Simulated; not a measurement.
# Bands by layer and vacuum level of monolayer T-MnI2, part 3 of 3

Aim: the bands that angle-resolved photoemission would see on monolayer T-MnI2, and the vacuum level. Spin–orbit coupling is left out of the bands unless a step names it.

DFT, PBEsol, plane-wave PAW, default files, scalar-relativistic.

So far, gap on the k-mesh (eV): step 3 (relaxation) 1.08.

## 4. Layer-resolved bands, DOS and potential (continued)

Regions along c: top from 10.4 to 14.8 Å, middle from 8.6 to 9.8 Å.

States with weight above 0.08 nearest the zero at K of the zone, within the window kept, -5.0 to 6.2 eV (levels that the program groups as degenerate share a row):

```tsv
E (eV)	weight, total	weight, top	weight, middle	spin
-3.13	2.00	0.26	1.23	up
-2.96	1.00	0.37	0.04	up
-2.73	1.00	0.37	0.04	down
-2.50	1.00	0.01	0.80	up
-2.10	2.00	0.15	1.48	up
-1.96	2.00	0.57	0.45	down
-0.58	2.00	0.43	0.83	up
1.51	1.00	0.04	0.75	down
1.73	2.00	0.05	1.71	down
2.27	2.00	0.15	1.43	down
```

States with weight above 0.08 nearest the zero at Γ of the zone, within the window kept, -5.0 to 6.2 eV (levels that the program groups as degenerate share a row):

```tsv
E (eV)	weight, total	weight, top	weight, middle	spin
-2.23	1.00	0.08	0.58	up
-2.00	2.00	0.50	0.51	down
-1.57	1.00	0.30	0.14	up
-1.45	1.00	0.30	0.14	down
-1.10	2.00	0.71	0.13	up
-0.94	2.00	0.72	0.11	down
0.00	2.00	0.54	0.68	up
1.33	2.00	0.06	1.54	down
1.50	1.00	0.09	0.56	down
2.49	2.00	0.26	1.37	down
```

States with weight above 0.08 nearest the zero at M of the zone, within the window kept, -5.0 to 6.2 eV (levels that the program groups as degenerate share a row):

```tsv
E (eV)	weight, total	weight, top	weight, middle	spin
-2.33	1.00	0.02	0.86	up
-2.17	1.00	0.31	0.18	down
-2.15	1.00	0.31	0.12	down
-2.00	1.00	0.26	0.26	down
-1.96	1.00	0.30	0.16	down
-0.36	1.00	0.18	0.45	up
-0.17	1.00	0.28	0.33	up
1.08	1.00	0.08	0.62	down
1.70	1.00	0.01	0.92	down
1.71	1.00	0.01	0.84	down
```

The largest force component on a free atom is 0.040 eV/Å, a little over the usual target of 0.03 eV/Å.

## 5. Constant-energy maps

Analysers record intensity over the zone at fixed energy, so the same weights are taken on a square grid of wave vectors.

The input, input.yaml:

```yaml
crystal:
  lattice:
    - [4.1600000001, 0.0, 0.0]
    - [-2.0800000001, 3.6026656799, 0.0]
    - [0.0, 0.0, 18.41]
  atoms:
    - { symbol: I, position: [0.3333333333, 0.6666666667, 0.5863359057] }
    - { symbol: Mn, position: [0.0, 0.0, 0.5], spin: 4.0 }
    - { symbol: I, position: [0.6666666667, 0.3333333333, 0.4136640943] }
magnetization:
  spin_polarized: true
kpoints:
  mp_grid: { grid: [6, 6, 1] }
scf:
  occupations: { method: fermi_dirac, width: 0.02 }
  n_extra_bands: 8
hamiltonian:
  xc: pbesol
  pseudopotentials: { kind: paw }
output:
  forces: true
  write_potential: true
  volumetric_format: []
  eigenstates:
    kpoints:
      - [0.2842866, -0.2619693, 0.0]
      - [0.3439294, -0.2917907, 0.0]
      - [0.4035722, -0.3216121, 0.0]
      - [0.4632149, -0.3514335, 0.0]
      - [-0.4771423, -0.3812549, 0.0]
      - [-0.4174995, -0.4110763, 0.0]
      # [... 161 more points ...]
      - [-0.0596428, 0.0298214, 0.0]
      - [0.0, 0.0, 0.0]
    e_range: [-3.0, 1.5]
    unfold:
      supercell_matrix: [[1, 0, 0], [0, 1, 0], [0, 0, 1]]
      layers:
        axis: 3
        edges: [0.196391, 0.435248, 0.467409, 0.532591, 0.564752, 0.803609]
```

Launch:

```
$ dft run input.yaml --threads 4 --pin off --max-ram 12288MiB --backend cpu --events-out ev --progress --plain --runs-dir out
```

Numbers of over 12 decimals in the logs are rounded to 6 here.

The log of the run:

```text
[...]
Crystal: 3 atoms, lattice volume = 275.912 Å³
Basis set: ecut = 420 eV, 5311 PW (Γ), exchange–correlation on 60×60×250 points (8 copies of the dense FFT grid, shifted against one another)
Bands: 33, of which v1, the nominal top of the filled ones, is band 25 counted from 1 (24 counted from 0)
Symmetry: 12 space group operations
[...]
k-points: 7 of 36
[...]
Starting moments: Σ|m| = 4 μB on 1 of 3 sites
[...]
SCF iter  11: F=-18734.303242 eV  HF=-18734.303242 eV  |F-HF|=6.84e-10  |Δ(HF+E_count)|=   1.16e-9  Δρ=2.99e-7 (↑2.99e-7 ↓1.22e-7)  dr2=7.53e-10  dr2_m=3.01e-11  M=5.000 μB ∫|m|=5.001 μB  ethr=1.00e-12  ⟨swp⟩=6.6  Hψ=2416  notcnv=0
SCF 1 converged in 11 iterations: F = -18734.303242 eV  dr2 = 7.53e-10
[...]
SCF converged after 11 iterations
[...]
Magnetization: 5.0000 μB (27.0000 up, 22.0000 down)
Absolute magnetization: 5.0006 μB (∫|ρ↑−ρ↓|, with the PAW one-centre terms)
[...]
Per-site moments (μB) at R_I (Å): [(0.103896, 1.188033), (4.429073, 1.188033), (0.103896, 1.188033)]
Free energy (F): -18734.303242 eV
[...]
Internal energy: -18734.303242 eV  (E = F + TS)
E sigma→0 (E₀):  -18734.303242 eV
Fermi energy:    -0.504194 eV
[...]
--- Forces (eV/Å), atoms counted from 1 ---
  atom   1  I     -0.00000000     0.00000000     0.04017420
  atom   2  Mn     0.00000000    -0.00000000     0.00000000
  atom   3  I      0.00000000    -0.00000000    -0.04017420
  max |Σ_I F_I| component: 3.47e-18 eV/Å
--- Band table (eV; the first three rows and the last of 14) ---
  k-point 0 ↑: bands = [... 21 lower, -3.2748, -2.6151, -2.1367, -2.1367, -1.0403, -1.0403, 2.0727, 2.7381, ... 4 higher]
  k-point 1 ↑: bands = [... 21 lower, -3.4761, -2.6604, -2.4672, -2.3461, -1.7004, -1.1313, 2.7505, 3.4207, ... 4 higher]
  k-point 2 ↑: bands = [... 21 lower, -3.5535, -3.3291, -2.9098, -2.8888, -1.5926, -1.1962, 2.0934, 3.6428, ... 4 higher]
  k-point 6 ↓: bands = [... 21 lower, -3.0007, 0.4679, 0.6937, 0.6937, 1.2269, 1.2269, 3.6534, 5.2333, ... 4 higher]
```

Run time: 17 s. Hardware: 4 threads of Intel Xeon 6975P-C (Granite Rapids), shared host; peak memory 1.6 GiB.

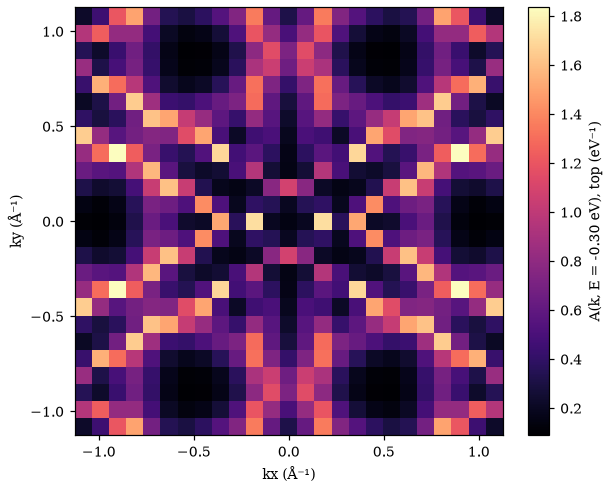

A(k, E = -0.30 eV), top over kx and ky. Zero: valence-band maximum; centre [0, 0, 0]; axes [1, 0, 0], [0, 1, 0].

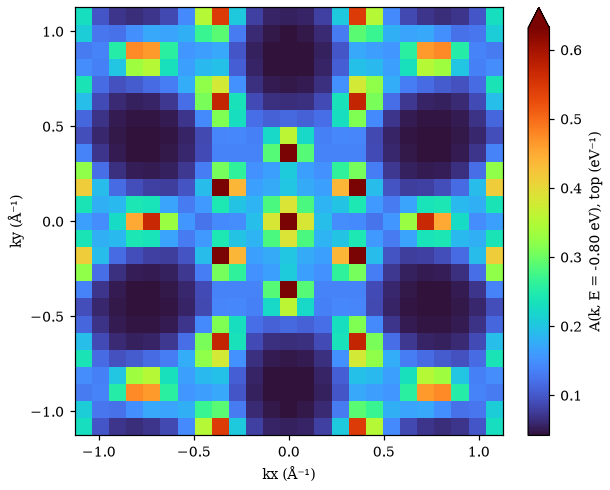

A(k, E = -0.80 eV), top over kx and ky. Zero: valence-band maximum; centre [0, 0, 0]; axes [1, 0, 0], [0, 1, 0].

In the map at -0.30 eV the intensity peaks 0.97 Å⁻¹ from the map's centre (the map runs past the first zone), and 45 % of the points pass 30 % of that peak; the grid step of 0.09 Å⁻¹ is coarse against sharp contours.

## 6. Summary of results

| Item | Value |
| --- | --- |
| ionisation potential | 5.46 eV |
| electron affinity (Kohn–Sham) | 4.38 eV |

**Reading.** The valence top of monolayer T-MnI2 lies 5.46 eV below the vacuum and the lowest empty level 4.38 eV. The gap on the path is indirect, from Γ to M. At 21.2 eV the valence spectrum has its highest listed peaks within 10.8 eV at 0.5 eV (I 5p), 2.2 eV (I 5p) and 3.5 eV (I 5p). At 1486.7 eV the valence spectrum has its highest listed peaks within 13 eV at 0.5 eV (I 5p), 2.2 eV (I 5p), 3.5 eV (I 5p) and 12.3 eV (I 5s). The shell named is the one with most of the intensity, cross sections included, not always the one with most states there. In the main run, from 1486.7 eV towards hard X-rays the I 5s share grows by 16 points, as its cross section falls more slowly with photon energy than those of the shells it gains on. The state is magnetic, reached from one typed start. The in-plane lattice is the parent's, not this functional's own, and band edges are sensitive to such strain. Spin–orbit coupling is left out, which matters for the heavy atoms here. The affinity uses the Kohn–Sham gap, which is too small, so the true affinity is lower and the true ionisation potential usually higher.

[Logs are printed without paths, hosts, clocks, repeated set-up lines and the standing remarks that a program may print on its own settings, such as how far it seeks lower states.]

[Hosts, paths, dates, database ids (printed as entryN), source tags and the programs' standing remarks are cut or masked in the printed files.]

[Maps of the electrostatic potential energy from the program leave out the sawtooth potential of an applied field or a dipole correction, so their vacuum need not be flat; work functions include it.]
